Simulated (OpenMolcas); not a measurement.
## Run report: Mn⁴⁺, multiconfigurational calculation

- system: Mn⁴⁺, among 5 point charges of −1.5 e at 1.74 Å, trigonal bipyramid (D3h), axial distortion 1.03, whose field is part of the energies.
- method: state-averaged CASSCF, active space 3 electrons in the shell 3d, basis ANO-RCC-VDZP, DKH2 scalar Hamiltonian, spin-orbit coupling by RASSI with atomic mean-field integrals (OpenMolcas)

### Key numbers

| quantity | value |
| --- | --- |
| outcome | converged |
| energy of the lowest spin-free term | −1162.58213 hartree |
| energy of the lowest spin-orbit level | −1162.58445 hartree |
| largest spread among components of a term | 0.0 cm⁻¹ |
| hardware | 1 CPU thread, shared host |
| wall time | 9.6 s |

### Remarks

Without dynamic correlation the splittings between terms come out too large, often by 20 to 50 %. Limits: point charges lack covalency, field too small at true ligand charges.

### Input file
```
&GATEWAY
Coord
1

Mn 0.0 0.0 0.0
Basis=ANO-RCC-VDZP
Group=NoSym
NoMove
AngMom=0.0 0.0 0.0
AMFI
XField
5 Angstrom 0
1.740000 0.000000 0.000000 -1.500000
-0.870000 1.506884 0.000000 -1.500000
-0.870000 -1.506884 0.000000 -1.500000
0.000000 0.000000 1.792200 -1.500000
0.000000 0.000000 -1.792200 -1.500000
&SEWARD
&RASSCF
FileOrb=start.orb
Symmetry=1
Spin=4
nActEl=3 0 0
Inactive=9
Ras2=5
CIRoot=10 10 1
SDav=10
CIMx=300
Iter=120 100
PrWF=0.3
OrbListing=Nothing
MaxOrb=0
>>> COPY $Project.JobIph JOB001
&RASSCF
FileOrb=start.orb
Symmetry=1
Spin=2
nActEl=3 0 0
Inactive=9
Ras2=5
CIRoot=40 40 1
SDav=40
CIMx=300
Iter=120 100
PrWF=0.3
OrbListing=Nothing
MaxOrb=0
>>> COPY $Project.JobIph JOB002
&RASSI
NrOfJobIphs=2 10 40
1 2 3 4 5 6 7 8 9 10
1 2 3 4 5 6 7 8 9 10 11 12 13 14 15 16 17 18 19 20 21 22 23 24 25 26 27
28 29 30 31 32 33 34 35 36 37 38 39 40
IphNames
JOB001
JOB002
EJob
SpinOrbit
DIPRint=1.0
SOCoupling=1000.0
Subsets=2
Property=9
'ANGMOM' 1 'ANGMOM' 2 'ANGMOM' 3 'MLTPL  1' 1 'MLTPL  1' 2 'MLTPL  1' 3
'AMFI' 1 'AMFI' 2 'AMFI' 3
SOProperty=3
'ANGMOM' 1 'ANGMOM' 2 'ANGMOM' 3
```

The file start.orb holds starting orbitals from an earlier step. A driver script formed the levels outside the program, from RASSI's spin-orbit matrix and the active-space energies, averaged over the components of each term or state.

Run as:
```bash
OMP_NUM_THREADS=1 MOLCAS_MEM=1689 MOLCAS_PROJECT=a pymolcas a.inp > a.log  # once for each step of the input, in one work folder
```

### Output (extracts)
```
--- SEWARD ---
Basis set label: MN.ANO-RCC...5S4P2D1F.

      Electronic valence basis set:
      ------------------
      Associated Effective Charge  25.000000 au
      Associated Actual Charge     25.000000 au
      Nuclear Model: Point charge

      Shell  nPrim  nBasis  Cartesian Spherical Contaminant
         s      21       5        X
         p      15       4        X
         d      10       2                 X
         f       6       1                 X
                  Relativistic Douglas-Kroll-Hess integrals:
                    - DKH order of Hamiltonian: 2
                    - DKH order of Properties : 0
                  Atomic mean-field integrals
--- RASSCF ---
Wave function specifications:
      -----------------------------

      Number of closed shell electrons          18
      Number of electrons in active shells       3
      Max number of holes in RAS1 space          0
      Max nr of electrons in RAS3 space          0
      Number of inactive orbitals                9
      Number of active orbitals                  5
      Number of secondary orbitals              20
      Spin quantum number                      1.5
      State symmetry                             1
Orbital specifications:
      -----------------------

      Symmetry species                           1
                                                 a
      Frozen orbitals                            0
      Inactive orbitals                          9
      Active orbitals                            5
      RAS1 orbitals                              0
      RAS2 orbitals                              5
      RAS3 orbitals                              0
      Secondary orbitals                        20
      Deleted orbitals                           0
      Number of basis functions                 34
      Number of CSFs                            10
      Number of root(s) required                10
      Iter CI   SX   CI       RASSCF       Energy    max ROT     max BLB   max BLB  Level Ln srch  Step   QN
          iter iter root      energy       change     param      element    value   shift minimum  type update
 Nr of preliminary CI iterations:   1
      Total energies have been shifted. Add                -1000.00 au
        1   1    7    0  -162.14032024    0.00E+00  -2.42E-01*   9  22 1 -5.97E-01*  0.00   0.00    SX    NO
        2   1    7    0  -162.52954709   -3.89E-01*  4.06E-02    7  20 1  2.09E-01*  0.00   0.00    SX    NO
        3   1    6    0  -162.54263628   -1.31E-02*  2.76E-02    9  22 1 -4.46E-02*  0.00   0.00    SX    NO
        4   1    6    0  -162.54463759   -2.00E-03* -1.24E-02    7  20 1  2.45E-02*  0.00   0.00    SX    NO
        5   1    6    0  -162.54505147   -4.14E-04* -4.03E-03    9  22 1 -1.12E-02*  0.00   0.67    QN   YES
        6   1    5    0  -162.54519104   -1.40E-04* -6.55E-04    9  22 1 -3.95E-04*  0.00   1.02    QN   YES
        7   1    5    0  -162.54519128   -2.35E-07*  3.58E-04   12  16 1 -2.07E-04*  0.00   0.62    QN   YES
        8   1    4    0  -162.54519144   -1.63E-07* -4.52E-05    8  21 1  2.03E-05   0.00   0.96    QN   YES
        9   1    4    0  -162.54519144   -1.83E-09   1.87E-05   10  18 1 -1.23E-05   0.00   0.67    QN   YES
      Convergence after  9 iterations
       10   1    4    0  -162.54519144   -6.81E-10   1.87E-05    8  10 1 -2.03E-06   0.00   0.67    QN   YES
      Natural orbitals and occupation numbers for root  1
      sym 1:   0.000000   0.000000   1.000000   1.000000   1.000000
      Natural orbitals and occupation numbers for root  2
      sym 1:   1.000000   0.000000   1.000000   1.000000   0.000000
      Natural orbitals and occupation numbers for root  3
      sym 1:   0.741859   1.000000   0.741859   0.258141   0.258141
::    RASSCF root number  1 Total energy:  -1162.58212742
::    RASSCF root number  2 Total energy:  -1162.58212742
::    RASSCF root number  3 Total energy:  -1162.57312071
::    RASSCF root number  4 Total energy:  -1162.57312071
::    RASSCF root number  5 Total energy:  -1162.56622387
::    RASSCF root number  6 Total energy:  -1162.56620779
::    RASSCF root number  7 Total energy:  -1162.56606561
::    RASSCF root number  8 Total energy:  -1162.48372698
::    RASSCF root number  9 Total energy:  -1162.48372698
::    RASSCF root number 10 Total energy:  -1162.47546692
--- RASSCF ---
Wave function specifications:
      -----------------------------

      Number of closed shell electrons          18
      Number of electrons in active shells       3
      Max number of holes in RAS1 space          0
      Max nr of electrons in RAS3 space          0
      Number of inactive orbitals                9
      Number of active orbitals                  5
      Number of secondary orbitals              20
      Spin quantum number                      0.5
      State symmetry                             1
Orbital specifications:
      -----------------------

      Symmetry species                           1
                                                 a
      Frozen orbitals                            0
      Inactive orbitals                          9
      Active orbitals                            5
      RAS1 orbitals                              0
      RAS2 orbitals                              5
      RAS3 orbitals                              0
      Secondary orbitals                        20
      Deleted orbitals                           0
      Number of basis functions                 34
      Number of CSFs                            40
      Number of root(s) required                40
      Iter CI   SX   CI       RASSCF       Energy    max ROT     max BLB   max BLB  Level Ln srch  Step   QN
          iter iter root      energy       change     param      element    value   shift minimum  type update
 Nr of preliminary CI iterations:   1
      Total energies have been shifted. Add                -1000.00 au
        1   1    6    0  -162.41189210    0.00E+00  -1.54E-02   14  27 1 -1.22E-02*  0.00   0.00    SX    NO
        2   1    6    0  -162.41255818   -6.66E-04* -4.96E-03    9  22 1 -1.21E-02*  0.00   0.00    SX    NO
        3   1    6    0  -162.41264127   -8.31E-05*  2.47E-03    9  22 1  4.82E-03*  0.00   0.00    SX    NO
        4   1    5    0  -162.41265886   -1.76E-05*  1.15E-03    8  21 1 -2.29E-03*  0.00   0.00    SX    NO
        5   1    5    0  -162.41266278   -3.93E-06*  3.66E-04    8  21 1  1.07E-03*  0.00   0.68    QN   YES
        6   1    4    0  -162.41266394   -1.15E-06* -3.32E-05   11  16 1  1.18E-05   0.00   1.00    QN   YES
        7   1    4    0  -162.41266394   -5.95E-10  -1.35E-05   11  16 1 -7.97E-06   0.00   0.61    QN   YES
      Convergence after  7 iterations
        8   1    4    0  -162.41266394   -4.29E-10  -1.35E-05   14  17 1  3.78E-07   0.00   0.61    QN   YES
      Natural orbitals and occupation numbers for root  1
      sym 1:   0.803138   0.198524   0.599236   0.599285   0.799818
      Natural orbitals and occupation numbers for root  2
      sym 1:   0.799818   0.198524   0.599286   0.599234   0.803138
      Natural orbitals and occupation numbers for root  3
      sym 1:   0.219198   0.229687   0.926557   0.814176   0.810382
::    RASSCF root number  1 Total energy:  -1162.48499438
::    RASSCF root number  2 Total energy:  -1162.48499438
::    RASSCF root number  3 Total energy:  -1162.48241260
::    RASSCF root number  4 Total energy:  -1162.48241260
::    RASSCF root number  5 Total energy:  -1162.48177981
::    RASSCF root number  6 Total energy:  -1162.48177981
::    RASSCF root number  7 Total energy:  -1162.48164052
::    RASSCF root number  8 Total energy:  -1162.47854008
::    RASSCF root number  9 Total energy:  -1162.47848304
::    RASSCF root number 10 Total energy:  -1162.45871354
::    RASSCF root number 11 Total energy:  -1162.45871354
::    RASSCF root number 12 Total energy:  -1162.45705342
::    RASSCF root number 13 Total energy:  -1162.45128877
::    RASSCF root number 14 Total energy:  -1162.45128877
::    RASSCF root number 15 Total energy:  -1162.44965228
::    RASSCF root number 16 Total energy:  -1162.44965227
::    RASSCF root number 17 Total energy:  -1162.44834892
::    RASSCF root number 18 Total energy:  -1162.44834892
::    RASSCF root number 19 Total energy:  -1162.44774351
::    RASSCF root number 20 Total energy:  -1162.44774351
::    RASSCF root number 21 Total energy:  -1162.44614700
::    RASSCF root number 22 Total energy:  -1162.44612498
::    RASSCF root number 23 Total energy:  -1162.44278464
::    RASSCF root number 24 Total energy:  -1162.43863171
::    RASSCF root number 25 Total energy:  -1162.43613096
::    RASSCF root number 26 Total energy:  -1162.43613096
::    RASSCF root number 27 Total energy:  -1162.42881806
::    RASSCF root number 28 Total energy:  -1162.42881806
::    RASSCF root number 29 Total energy:  -1162.36063504
::    RASSCF root number 30 Total energy:  -1162.36063504
--- RASSI ---
SPIN-FREE ENERGIES:
  (Shifted by EMIN (a.u.) =      -1162.5821274192)

 SF State       Relative EMIN(au)   Rel lowest level(eV)    D:o, cm**(-1)      L_eff

     1             0.0000000000        0.0000000000              0.0000         3.0
     2             0.0000000032        0.0000000883              0.0007         3.0
     3             0.0090067062        0.2450849603           1976.7435         3.0
     4             0.0090067073        0.2450849904           1976.7438         3.0
     5             0.0159035449        0.4327575036           3490.4247         3.0
     6             0.0159196246        0.4331950537           3493.9537         3.0
     7             0.0160618126        0.4370641858           3525.1604         3.0
    11             0.0971330436        2.6431247675          21318.2389         4.1
    12             0.0971330436        2.6431247675          21318.2389         4.1
     8             0.0984004364        2.6776122827          21596.3995         1.0
     9             0.0984004385        2.6776123399          21596.4000         1.0
    13             0.0997148207        2.7133785017          21884.8735         4.0
    14             0.0997148232        2.7133785682          21884.8741         4.0
    15             0.1003476086        2.7305975352          22023.7544         4.0
    16             0.1003476086        2.7305975352          22023.7544         4.0
    17             0.1004868988        2.7343878156          22054.3251         4.0
    18             0.1035873409        2.8187551441          22734.7935         4.0
    19             0.1036443778        2.8203071973          22747.3116         4.0
    10             0.1066605037        2.9023801636          23409.2747         1.0
    20             0.1234138777        3.3582626939          27086.2153         5.0
    21             0.1234138777        3.3582626939          27086.2153         5.0
    22             0.1250739973        3.4034368495          27450.5694         3.0
    23             0.1308386479        3.5603009851          28715.7640         2.8
    24             0.1308386485        3.5603010007          28715.7642         2.8
    25             0.1324751436        3.6048323009          29074.9333         4.4
    26             0.1324751454        3.6048323484          29074.9337         4.4
    27             0.1337784997        3.6402984280          29360.9869         3.5
    28             0.1337785004        3.6402984450          29360.9871         3.5
    29             0.1343839106        3.6567724970          29493.8592         5.0
    30             0.1343839106        3.6567724970          29493.8592         5.0
    31             0.1359804210        3.7002157581          29844.2528         5.0
    32             0.1360024401        3.7008149293          29849.0854         5.0
    33             0.1393427841        3.7917103187          30582.2062         4.0
    34             0.1434957048        3.9047170475          31493.6669         2.1
    35             0.1459964571        3.9727659853          32042.5186         3.0
    36             0.1459964588        3.9727660312          32042.5190         3.0
    37             0.1533093549        4.1717600724          33647.5142         3.0
    38             0.1533093565        4.1717601154          33647.5145         3.0
    39             0.2214923780        6.0271146494          48611.9580         3.0
    40             0.2214923788        6.0271146689          48611.9582         3.0
Eigenvalues of complex Hamiltonian:
   -----------------------------------
  (Shifted by EMIN (a.u.) =      -1162.5821274192)

 SO State       Relative EMIN(au)   Rel lowest level(eV)    D:o, cm**(-1)     J-value

     1            -0.0023227418        0.0000000000              0.0000         2.3
     2            -0.0023227418        0.0000000000              0.0000         2.3
     3            -0.0012755931        0.0284943665            229.8226         2.4
     4            -0.0012755931        0.0284943665            229.8226         2.4
     5             0.0000882568        0.0656066146            529.1530         2.5
     6             0.0000882568        0.0656066146            529.1530         2.5
     7             0.0017516707        0.1108704107            894.2302         2.5
     8             0.0017516707        0.1108704107            894.2302         2.5
     9             0.0072721199        0.2610894857           2105.8287         2.5
    10             0.0072721199        0.2610894857           2105.8287         2.5
    11             0.0085665456        0.2963126034           2389.9223         3.3
    12             0.0085665456        0.2963126034           2389.9223         3.3
    13             0.0091082051        0.3110519108           2508.8029         3.2
    14             0.0091082051        0.3110519108           2508.8029         3.2
    15             0.0102220815        0.3413620301           2753.2705         3.3
    16             0.0102220815        0.3413620301           2753.2705         3.3
    17             0.0130575165        0.4185181488           3375.5765         1.9
    18             0.0130575165        0.4185181488           3375.5765         1.9
    19             0.0150713256        0.4733166843           3817.5565         2.3
    20             0.0150713256        0.4733166843           3817.5565         2.3
    21             0.0165282152        0.5129606712           4137.3068         3.6
    22             0.0165282152        0.5129606712           4137.3068         3.6
    23             0.0169452582        0.5243089896           4228.8372         2.2
    24             0.0169452582        0.5243089896           4228.8372         2.2
    25             0.0169945530        0.5256503691           4239.6561         4.1
    26             0.0169945530        0.5256503691           4239.6561         4.1
    27             0.0187117581        0.5723779002           4616.5391         1.7
    28             0.0187117581        0.5723779002           4616.5391         1.7
    29             0.0955846642        2.6641962400          21488.1918         1.8
    30             0.0955846642        2.6641962400          21488.1918         1.8
    31             0.0970286307        2.7034885717          21805.1059         1.2
    32             0.0970286307        2.7034885717          21805.1059         1.2
    33             0.0976442941        2.7202416261          21940.2284         1.6
    34             0.0976442941        2.7202416261          21940.2284         1.6
    35             0.0983453122        2.7393172981          22094.0840         1.7
    36             0.0983453122        2.7393172981          22094.0840         1.7
    37             0.0984383848        2.7418499342          22114.5111         1.8
    38             0.0984383848        2.7418499342          22114.5111         1.8
    39             0.0985629430        2.7452393341          22141.8485         3.2
    40             0.0985629430        2.7452393341          22141.8485         3.2
    41             0.0990485373        2.7584530288          22248.4241         3.4
Weights of the five most important spin-orbit-free states for each spin-orbit state.

 SO State  Total energy (au)           Spin-free states, spin, and weights
 -------------------------------------------------------------------------------------------------------
    1        -0.002323       1 1.5  0.4855    2 1.5  0.4855    3 1.5  0.0140    4 1.5  0.0140    7 1.5  0.0005
    2        -0.002323       1 1.5  0.4855    2 1.5  0.4855    3 1.5  0.0140    4 1.5  0.0140    7 1.5  0.0005
    3        -0.001276       1 1.5  0.4757    2 1.5  0.4756    3 1.5  0.0190    4 1.5  0.0190    5 1.5  0.0048
    4        -0.001276       1 1.5  0.4757    2 1.5  0.4756    3 1.5  0.0190    4 1.5  0.0190    5 1.5  0.0048
    5         0.000088       2 1.5  0.4788    1 1.5  0.4788    3 1.5  0.0152    4 1.5  0.0152    5 1.5  0.0057
    6         0.000088       2 1.5  0.4788    1 1.5  0.4788    3 1.5  0.0152    4 1.5  0.0152    5 1.5  0.0057
    7         0.001752       2 1.5  0.4956    1 1.5  0.4956    5 1.5  0.0040    6 1.5  0.0040   18 0.5  0.0003
    8         0.001752       2 1.5  0.4956    1 1.5  0.4956    5 1.5  0.0040    6 1.5  0.0040   18 0.5  0.0003
    9         0.007272       3 1.5  0.4515    4 1.5  0.4515    7 1.5  0.0895    2 1.5  0.0034    1 1.5  0.0034
   10         0.007272       3 1.5  0.4515    4 1.5  0.4515    7 1.5  0.0895    2 1.5  0.0034    1 1.5  0.0034
   11         0.008567       3 1.5  0.4803    4 1.5  0.4803    7 1.5  0.0176    2 1.5  0.0107    1 1.5  0.0107
   12         0.008567       3 1.5  0.4803    4 1.5  0.4803    7 1.5  0.0176    2 1.5  0.0107    1 1.5  0.0107
```

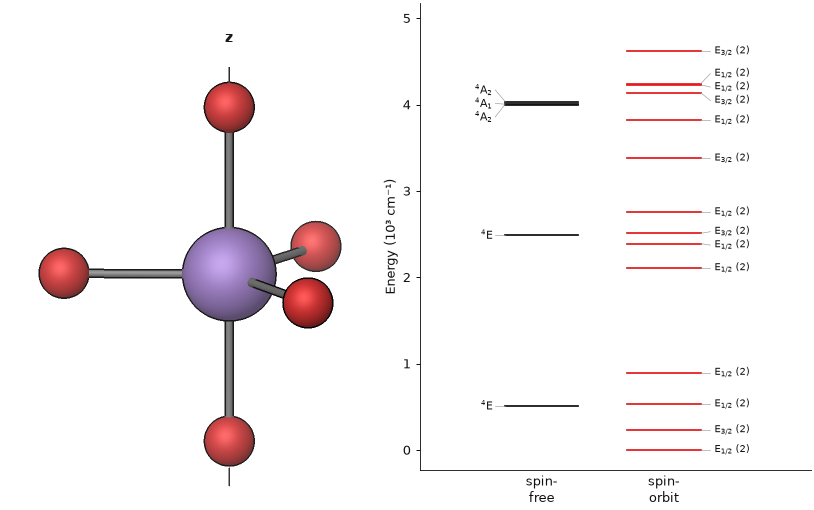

Fig. 1: Mn⁴⁺ (3d³) among 5 point charges of −1.5 e at 1.74 Å, arranged as: trigonal bipyramid (D3h), axial distortion 1.03, with its levels. Labels give the representation in O, Td, D4 or D3 as the site allows (double group for half-integer spin) where it could be assigned and, in brackets, the degeneracy; spin-free states, where drawn, share the zero of the spin-orbit levels. The ground level is E₁/₂, a Kramers doublet, 100 % from states of spin multiplicity 4. Its principal g values are 0.05, 0.05 and 1.95, easy-axis. The next level lies at 230 cm⁻¹ (E₃/₂). The lowest spin-free state is ⁴E, from the free-ion F term; of the same spin there follow at 1,980 cm⁻¹ (⁴E), 3,490 cm⁻¹ (⁴A₂) and 3,490 cm⁻¹ (⁴A₁) above it.
